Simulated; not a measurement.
# RbBi2 (Fd-3m): relaxation of cell and ions, by script

What cell does RbBi2 (Fd-3m) relax to? A script is to give a relaxation of cell and ions; the system is RbBi2 (Fd-3m).

Computed with an electronic-structure code, driven from Python. Level of theory: DFT PBEsol, plane waves, PAW.

**The experiment to reproduce.**

RbBi₂, cubic Laves phase (Fd-3m)

In RbBi₂ the bismuth atoms form a pyrochlore network of corner-sharing, Bi–Bi bonded tetrahedra, with rubidium on a diamond network in its cavities. Rietveld refinement of time-of-flight neutron data from polycrystalline material gives a = 9.586 Å, and the lattice expands on heating [2]. Slowly cooled and quenched batches show almost no difference in Bragg structure within the instrument's resolution [2].

The width of the first peak in the neutron pair distribution function, that of the Bi–Bi contacts, gives a Debye temperature of about 165 K through a correlated Debye model [2]. This measures local relative motion and need not equal a calorimetric Debye temperature.

The compound superconducts, with Tc = 4.12 K from resistivity (transition width 0.41 K) and 4.15 K from DC susceptibility at 20 Oe (width 0.30 K) [2]. The difference lies well inside the transition widths. A rounded value of about 4 K is quoted from earlier work [1].

Photoemission from flux-grown single crystals places three Dirac points at X, at −0.45, −1 and −1.8 eV relative to the Fermi level, measured on the (111) cleaved surface [1]. A fourfold degenerate quadratic crossing, typical of the pyrochlore lattice, appears at Γ near −2 eV [1]. Spin–orbit splitting of the Bi 6p states, roughly 1 to 2 eV, is comparable to these energies, so only calculations that include it can be compared with them.

Sources

[1] "Nodal fermions in a strongly spin-orbit coupled frustrated pyrochlore superconductor" (2024, arXiv:2402.04509)
[2] "Bi kagome sublattice distortions by quenching and flux pinning in superconducting RbBi$_2$" (2021, arXiv:2110.05452)

Compared below:

“Bi kagome sublattice distortions by quenching and flux pinning in superconducting RbBi2”, 2021, arxiv:2110.05452 reports, for a powder of RbBi2: lattice constant a 9.586 Å.

How close the calculation comes is told below.

### 1 Starting point

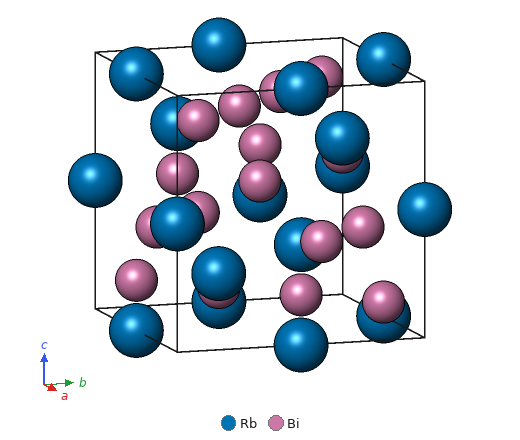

The structure that the script starts from, seen slightly off an axis (rubidium blue, bismuth pink). The cell is the conventional one. Atoms on cell faces are repeated.

No structure file is read: the coordinates are typed or built in the script.

### 2 Script

The input, rbbi2_vcrelax.py:

```python
from collections import defaultdict
from pathlib import Path

import dft as az
from ase import Atoms
from ase.data import atomic_numbers
from ase.neighborlist import neighbor_list
import numpy as np
import spglib

MESH = (5, 5, 5)
XC = "PBEsol"
SMEARING_WIDTH = 0.05

def edges_and_angles(cell):
    cell = np.asarray(cell)
    a, b, c = np.linalg.norm(cell, axis=1)
    cosines = cell[1] @ cell[2] / (b * c), cell[0] @ cell[2] / (a * c), cell[0] @ cell[1] / (a * b)
    return (a, b, c, *np.degrees(np.arccos(cosines)))


def main() -> None:
    crystal = (
        az.Lattice.fcc(9.602788)
        .space_group(227, origin_choice=1)
        .atom("Rb", (0.5, 0.0, 0.5))
        .atom("Bi", (0.125, 0.875, 0.375))
        .primitive()
    )

    model = (
        crystal.calculation()
        .pseudopotentials("paw")
        .kpoints(*MESH)
        .functional(XC)
        .occupations(az.OccupationsMethod.FERMI_DIRAC, width=SMEARING_WIDTH)
        .relax(max_steps=60, cell=True, stress_tolerance=0.1)
        .density()
        .potential()
        .electron_localization_function()
        .output_files(volumetric_format="npy")
        .density_of_states(energy_step=0.05, method="smearing", broadening_width=0.15, projected=True)
    )
    steps = []


    def collect(event):
        if event["event"] == "relax_step":
            steps.append(event["data"])


    result = model.session().plan().execute(on_event=collect)
    rep = result.report
    for s in steps:
        flag = "" if s["accepted"] else "  (rejected)"
        print("step %2d  E = %.5f eV  largest force component = %.4f eV/A%s" % (s["step"], s["lagrangian_ev"], s["allowed_force_max_ev_ang"], flag))

    first, last = steps[0], steps[-1]
    symbols = [site.symbol for site in result.lattice.sites]
    print(f"energy gained {first['lagrangian_ev'] - last['lagrangian_ev']:.4f} eV in {len(steps) - 1} steps")
    for label, vectors in (("before", first["cell_ang"]), ("after", result.lattice.cell_ang)):
        print(label, "a b c (A) {:.4f} {:.4f} {:.4f}  angles {:.2f} {:.2f} {:.2f}".format(*edges_and_angles(vectors)), f" V = {abs(np.linalg.det(vectors)):.3f} A^3")
    print("final stress xx yy zz (GPa, compression positive):", np.round(np.diag(rep["stress_gpa"]), 3) + 0.0)

    print("relaxed fractional positions")
    for site in result.lattice.sites:
        print(f"  {site.symbol:2s}", " ".join(f"{v % 1:8.5f}" for v in np.round(site.position_frac, 5)))

    final = Atoms(symbols, positions=last["positions_ang"], cell=result.lattice.cell_ang, pbc=True)
    i, j, d = neighbor_list("ijd", final, 4.5)
    print("neighbours within 1.15 times the shortest distance of each atom (A)")
    for atom in range(len(final)):
        near = [m for m in np.argsort(d) if i[m] == atom]
        shell = [m for m in near if d[m] < 1.15 * d[near[0]]]
        print(f"{symbols[atom]}{atom} ({len(shell)}):", ", ".join(f"{symbols[j[m]]} {d[m]:.3f}" for m in shell))

    fractions = [site.position_frac for site in result.lattice.sites]
    numbers = [atomic_numbers[s] for s in symbols]
    for tolerance in (1e-3, 1e-2, 1e-1):
        print(f"space group at {tolerance} A:", spglib.get_spacegroup((result.lattice.cell_ang, fractions, numbers), symprec=tolerance))

    n_atoms = len(rep["lattice"]["sites"])
    print("F =", round(rep["free_energy_ev"], 4), "eV for", n_atoms, "atoms")
    print("E(sigma -> 0) =", round(rep["energy_sigma0_ev"], 4), "eV, TS =", round(rep["entropy_ts_ev"], 5), "eV")
    print("closed by", rep["closed_by"], "after", rep["n_iterations"], "iterations")

    folder = Path(result.write_results("fields"))
    print("densities in e/A^3, potentials in eV, ELF without unit")
    for name in sorted(p.name for p in folder.glob("*.npy")):
        field = np.load(folder / name)
        print(f"{name:16s} {str(field.shape):16s} min {field.min():10.4f}  mean {field.mean():10.4f}  max {field.max():10.4f}")

    dos = result.density_of_states()
    energy = np.asarray(dos.energies_ev) - dos.fermi_ev
    projected = result.projected_density_of_states()
    by_shell = defaultdict(float)
    for site in projected.sites:
        for shell in site.shells:
            for part in shell.curves:
                by_shell[f"{site.species} {'spdf'[shell.l]}"] += np.sum(part.g_bin_mean_per_ev, axis=0)
    print("E - E_F  " + " ".join(f"{name:>7s}" for name in by_shell))
    for e in np.arange(-8, 8 + 0.1, 1.0):
        print(f"{e:7.1f}  " + " ".join(f"{np.interp(e, energy, curve):7.3f}" for curve in by_shell.values()))


if __name__ == "__main__":
    main()
```

### 3 What the engine is handed

The engine receives this input:

```yaml
crystal:
  lattice:
    bravais: fcc
    a: 9.602788
  space_group: 227
  setting:
    origin_choice: 1
  atoms:
    - { symbol: Rb, position: [0.5, 0.0, 0.5] }
    - { symbol: Bi, position: [0.125, 0.875, 0.375] }
  reduce_to_primitive: true
kpoints:
  mp_grid:
    grid: [5, 5, 5]
hamiltonian:
  xc: pbesol
  pseudopotentials:
    kind: paw
scf:
  occupations:
    method: fermi_dirac
    width: 0.05
relax:
  max_steps: 60
  cell:
    stress_tol: 0.1
output:
  write_density: true
  write_potential: true
  volumetric_format: npy
  elf: true
  dos:
    de: 0.05
    method:
      smearing:
        sigma: 0.15
    projected: true
```

### 4 Running it

On the command line:

```bash
$ python rbbi2_vcrelax.py
```

What it wrote:

```text
DeckWarning: basis.ecutwfc = 420 eV, auto-derived from the records' recommended cutoffs: set by Rb (normal level)
step  1  E = -55403.65964 eV  largest force component = 0.0000 eV/A
step  2  E = -55403.66514 eV  largest force component = 0.0000 eV/A
step  3  E = -55403.66484 eV  largest force component = 0.0000 eV/A
energy gained 0.0052 eV in 2 steps
before a b c (A) 6.7902 6.7902 6.7902  angles 60.00 60.00 60.00  V = 221.377 A^3
after a b c (A) 6.7596 6.7596 6.7596  angles 60.00 60.00 60.00  V = 218.398 A^3
final stress xx yy zz (GPa, compression positive): [-0.072 -0.072 -0.072]
relaxed fractional positions
  Rb  0.00000  0.00000  0.00000
  Rb  0.25000  0.25000  0.25000
  Bi  0.12500  0.62500  0.62500
  Bi  0.62500  0.62500  0.62500
  Bi  0.62500  0.12500  0.62500
  Bi  0.62500  0.62500  0.12500
neighbours within 1.15 times the shortest distance of each atom (A)
Rb0 (16): Bi 3.963, Bi 3.963, Bi 3.963, Bi 3.963, Bi 3.963, Bi 3.963, Bi 3.963, Bi 3.963, Bi 3.963, Bi 3.963, Bi 3.963, Bi 3.963, Rb 4.139, Rb 4.139, Rb 4.139, Rb 4.139
Rb1 (16): Bi 3.963, Bi 3.963, Bi 3.963, Bi 3.963, Bi 3.963, Bi 3.963, Bi 3.963, Bi 3.963, Bi 3.963, Bi 3.963, Bi 3.963, Bi 3.963, Rb 4.139, Rb 4.139, Rb 4.139, Rb 4.139
Bi2 (6): Bi 3.380, Bi 3.380, Bi 3.380, Bi 3.380, Bi 3.380, Bi 3.380
Bi3 (6): Bi 3.380, Bi 3.380, Bi 3.380, Bi 3.380, Bi 3.380, Bi 3.380
Bi4 (6): Bi 3.380, Bi 3.380, Bi 3.380, Bi 3.380, Bi 3.380, Bi 3.380
Bi5 (6): Bi 3.380, Bi 3.380, Bi 3.380, Bi 3.380, Bi 3.380, Bi 3.380
space group at 0.001 A: Fd-3m (227)
space group at 0.01 A: Fd-3m (227)
space group at 0.1 A: Fd-3m (227)
F = -55403.6648 eV for 6 atoms
E(sigma -> 0) = -55403.6297 eV, TS = 0.07029 eV
closed by deck_thresholds after 6 iterations
densities in e/A^3, potentials in eV, ELF without unit
elf.npy          (48, 48, 48)     min     0.0075  mean     0.2998  max     0.8806
rho.npy          (48, 48, 48)     min     0.0156  mean     0.3571  max     8.2242
v_es.npy         (48, 48, 48)     min  -166.2642  mean     3.0566  max    11.2793
v_tot.npy        (48, 48, 48)     min  -190.5326  mean    -5.9668  max     5.9648
E - E_F     Rb s    Rb p    Bi s    Bi p    Bi d
   -8.0    0.000   0.000   0.000   0.000   0.000
   -7.0    0.000   0.000   0.000   0.000   0.000
   -6.0    0.000   0.000   0.000   0.000   0.000
   -5.0    0.000   0.000   0.003   0.056   0.000
   -4.0    0.042   0.009   0.102   1.766   0.002
   -3.0    0.294   0.039   0.113   3.968   0.003
   -2.0    0.205   0.029   0.256   3.323   0.002
   -1.0    0.000   0.000   0.001   0.139   0.000
    0.0    0.085   0.018   0.358   7.173   0.009
    1.0    0.037   0.000   0.012   0.003   0.000
    2.0    0.302   0.004   0.052   2.353   0.001
    3.0    1.337   0.007   0.040   1.099   0.001
    4.0    0.238   0.003   0.020   0.204   0.000
    5.0    0.000   0.000   0.000   0.000   0.000
    6.0    0.000   0.000   0.000   0.000   0.000
    7.0    0.000   0.000   0.000   0.000   0.000
    8.0    0.000   0.000   0.000   0.000   0.000
```

(Warnings from the package without file and line.)

Run time: 17 s. Hardware: 1 thread of Arm Neoverse V2, shared host; peak memory 0.59 GiB.

### 5 The run's own record

The report of the run holds:

```
                                                                  item         value
                                                     SCF cycles in all            19
                                                       k-points solved            10
                                                           plane waves          4279
                                                                 bands            47
                                                     valence electrons            78
                                                      free energy (eV)  -55403.66484
                                                      Fermi level (eV)         8.500
lowest empty less highest filled level on the mesh, by band count (eV)        -1.782
                              pressure (GPa; positive when compressed)         -0.07
```

### 6 How the relaxation went

Relaxation path:

| step | energy from step 1 (eV/cell) | largest force component (eV/Å) | pressure (GPa) | volume (Å³) |
| --- | --- | --- | --- | --- |
| 1 | 0.0000 | 0.0000 | -0.48 | 221.38 |
| 2 | -0.0055 | 0.0000 | -0.07 | 218.40 |
| 3 | -0.0052 | 0.0000 | -0.07 | 218.40 |

Step 1 is the start. Step 3 repeats the geometry before it on a plane-wave basis chosen anew for that cell, so its energy need not be comparable with the rows above.

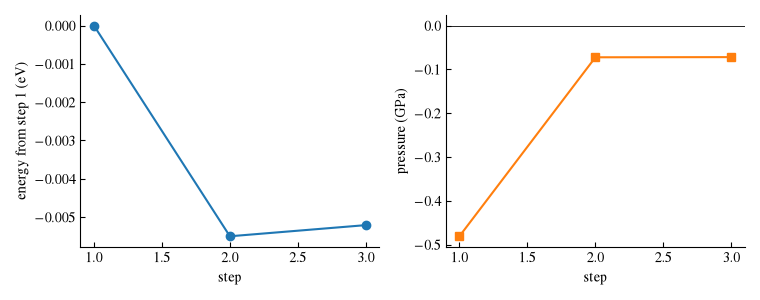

Energy and pressure along the relaxation.

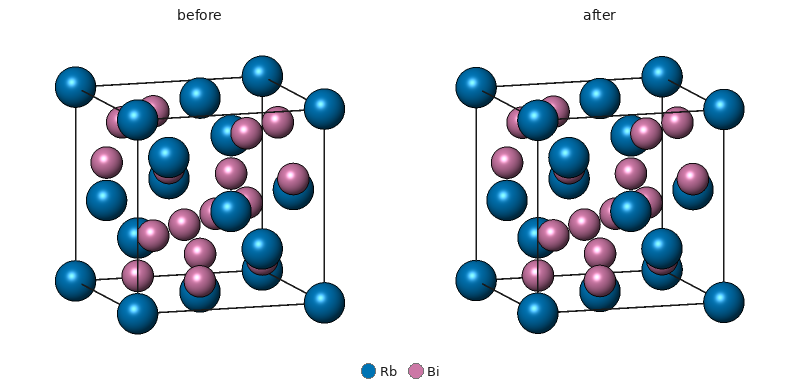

Before and after, at one scale. The change is too small to see at this scale.

Lengths and angles in the start's conventional setting:

|  | before | after | change |
| --- | --- | --- | --- |
| a (Å) | 9.603 | 9.560 | -0.5 % |
| b (Å) | 9.603 | 9.560 | -0.5 % |
| c (Å) | 9.603 | 9.560 | -0.5 % |
| volume (Å³/atom) | 36.90 | 36.40 | -1.3 % |
| shortest distance (Å) | 3.395 | 3.380 | -0.5 % |
| space group (0.01 Å) | Fd-3m | Fd-3m | same |

The run keeps the 48 symmetry operations of the start, so it could not have lowered the symmetry.

### 7 Density of states

From dos.tsv among the run's results, states per cell in windows of 2 eV from the Fermi level (on a coarse mesh the curve is spiky, and it ends where the bands solved end):

| from | to | states |
| --- | --- | --- |
| -10 | -8 | 3.89 |
| -8 | -6 | 0.00 |
| -6 | -4 | 0.67 |
| -4 | -2 | 6.68 |
| -2 | 0 | 6.48 |
| 0 | 2 | 5.44 |
| 2 | 4 | 10.41 |

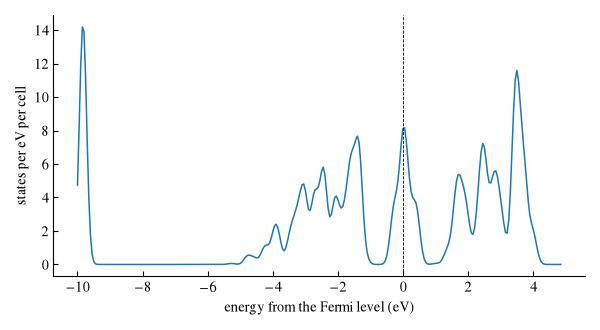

Density of states.

### 8 Fields in real space

The maps below are laid out on this run's own conventional cell (a, b, c = 9.560, 9.560, 9.560 Å).

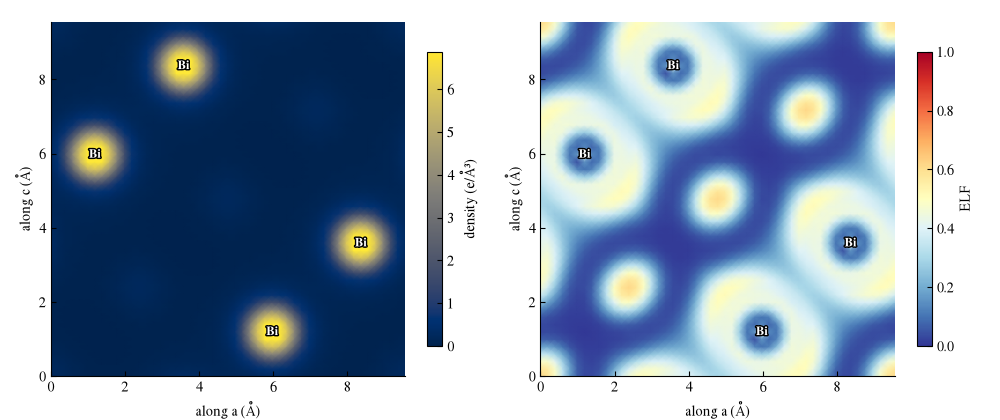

Density (left) and ELF (right) in a lattice plane of the grid's cell (edges 9.56 and 9.56 Å, at 0.125 of the third edge), which holds Bi. Only atoms in the plane are labelled; the density scale stops at 6.87 e/Å³. Both are smooth fields of the valence electrons: close to the nuclei they are not physical.

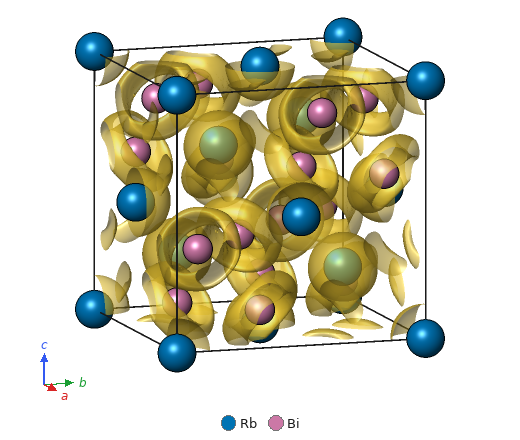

Surface of ELF = 0.46, drawn in one cell.

Maxima of ELF outside the ion cores: 0.52 beside Bi, off the lines to its neighbours, 1.4 Å from Bi.

### 9 Summary of results

| quantity | value |
| --- | --- |
| free energy | -55403.6648 eV (-9233.9441 eV/atom) |
| moves of the relaxation | 1 |
| energy gained (ahead of the last change of basis) | 0.9 meV/atom |
| last largest force component | 0.0000 eV/Å |
| relaxed conventional cell | a = 9.560 Å, b = 9.560 Å, c = 9.560 Å, α = 90.00°, β = 90.00°, γ = 90.00° |
| space group at the end | Fd-3m |
| highest ELF outside the cores | 0.52, beside Bi, off the lines to its neighbours |

Against the measured lattice constant a of RbBi2, 9.586 Å (powder; “Bi kagome sublattice distortions by quenching and flux pinning in superconducting RbBi2”, 2021, arxiv:2110.05452), the calculated 9.560 Å is off by -0.3 %. That is the cell relaxed with PBEsol, without thermal expansion or zero-point motion. The volume shrank by 1.3 % over 1 move, and the space group stayed Fd-3m. What to keep in mind:
- Forces vanish by symmetry, so the ions can't move, and the end may be a saddle.
- The mesh is modest for a metal, so energies can be off by several to tens of meV an atom and pressures by half a GPa or more; differences at equal mesh fare better.
- Projections exist only for the shells that the potentials hold, and samples at single energies can miss narrow peaks.
- Energies along a relaxation are free energies. Rows at an unchanged volume are solved on a plane-wave basis chosen afresh for that cell, so the energy jumps there and such rows are no steps of the walk.
- The empty d shell of the heavier alkali and alkaline-earth atoms, which makes much of a conduction band, may have no channel.
- Edges and angles that the script prints are those of the cell as typed, here a primitive one.
- Spin-orbit coupling, which matters for elements this heavy, is left out.
- The fields are valence quantities on the plane-wave grid; their values near the nuclei depend on the potentials.
- The structure comes from a database of computed cells and needn't be a stable or known phase.
- The computed bands are complete only to about 3.5 eV above the Fermi level; beyond that the density of states is undercounted.
